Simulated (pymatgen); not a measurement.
# Replacing Ti by Zr in Ti₄Ni₄Si₇: what the powder lines tell

Ti₄Ni₄Si₇ in the tetragonal space group I4/mmm, with a = 12.501 Å and c = 4.915 Å (computed by DFT). Kinematic patterns for Cr Kα radiation (2.2910 Å), with 5 %, 20 % and 40 % of the Ti atoms replaced at random by Zr. Each pattern is scaled to its strongest line.

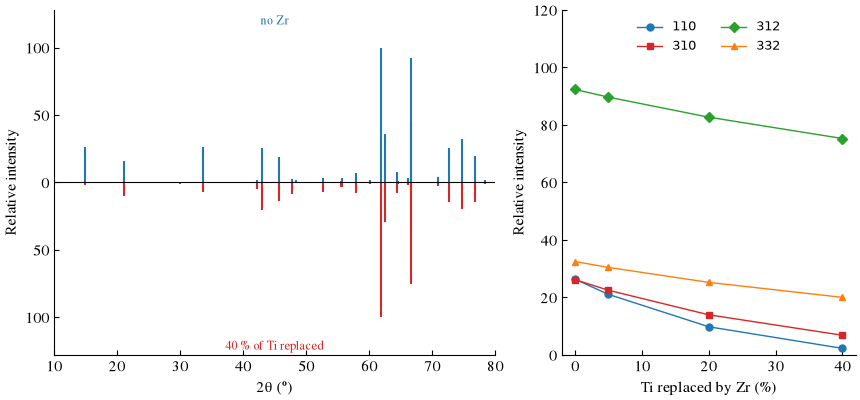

(110) at 14.89° changes most, from 26 % of the strongest line to 2 %. Zr has 40 electrons, Ti 22, so the site scatters X-rays more strongly, and lines in which it adds to or cancels the other atoms grow or fade. The cell was kept fixed, so the lines stay where they are; in a real solid solution the lattice constants would change too and shift them. Whether Ti₄Ni₄Si₇ takes this structure at room conditions isn't tested here.

Measured cost of the runs behind these results (pymatgen, X-ray powder pattern, Ti4Si7Ni4): 4 runs, 2.5 to 2.6 s each, on 1 thread of Intel Xeon 6975P-C (Granite Rapids), shared host.
